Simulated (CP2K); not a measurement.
# GaSb (slab): what the fields show

```
CELL_PARAMETERS angstrom
4.32608 0.00000 0.00000
-2.16304 3.74649 0.00000
0.00000 0.00000 26.47974
ATOMIC_POSITIONS crystal
Sb 0.00000 0.00000 0.28324
Ga 0.33333 0.66667 0.31658
Sb 0.33333 0.66667 0.41663
Ga 0.66667 0.33333 0.44998
Sb 0.66667 0.33333 0.55002
Ga 0.00000 0.00000 0.58337
Sb 0.00000 0.00000 0.68342
Ga 0.33333 0.66667 0.71676
```

Not relaxed (largest force 0.5 eV/Å).

All numbers below come from CP2K 2026.2, Kohn-Sham DFT of a periodic cell, PBE, GTH-PBE with UZH-TZVP basis.

In a pseudopotential calculation such maps are meaningful between the atoms, not at the nuclei.

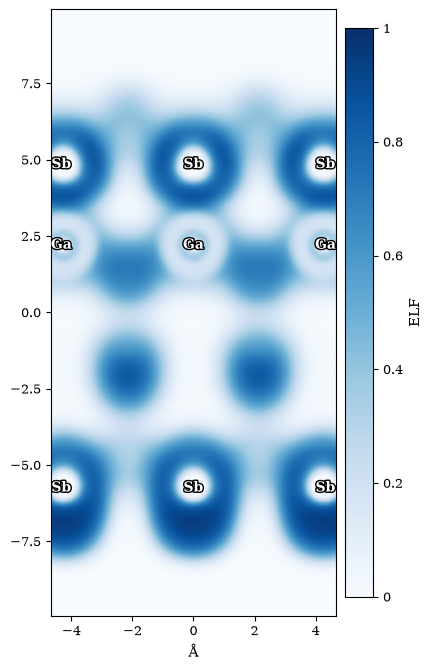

Figure 1. ELF on the (100) plane of the calculation cell, a cut from vacuum to vacuum.

> Describe what can be read from this map.

- The section cuts through Sb and Ga sites.
- Ga–Sb (2.65 Å): the ELF is about 0.75 at the midpoint.
- The ELF also peaks beside Sb, away from the bonds: lone-pair regions.

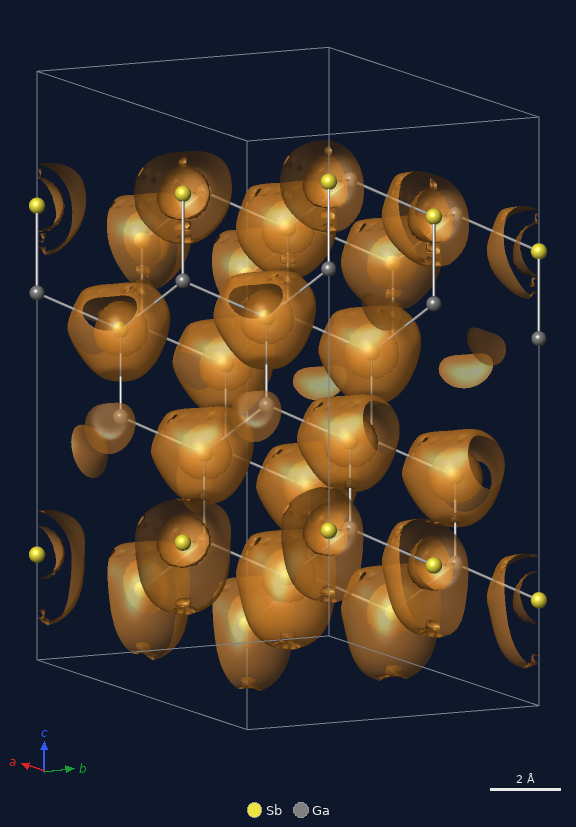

Figure 2. Isosurface of the ELF at 0.65 (orange), seen at an oblique angle. Only the valence region is drawn (cores and ρ < 0.01 e/Å³ removed). Sticks mark near contacts.

> Identify the bonds, lone pairs and shells in this picture.

The ELF exceeds this value in four regions wrapped around Sb (the valence shell of each), counted in one cell of 8 atoms. Counts are for one cell; the picture repeats the cell along the surface.

Timing: the CP2K run behind this took 80 s on 2 MPI ranks of Arm Neoverse V2. Command: `OMP_NUM_THREADS=1 mpirun -n 2 cp2k.psmp -i gasb_workfunction.inp -o gasb_workfunction.out`. The host was shared with other jobs, which can slow a run.
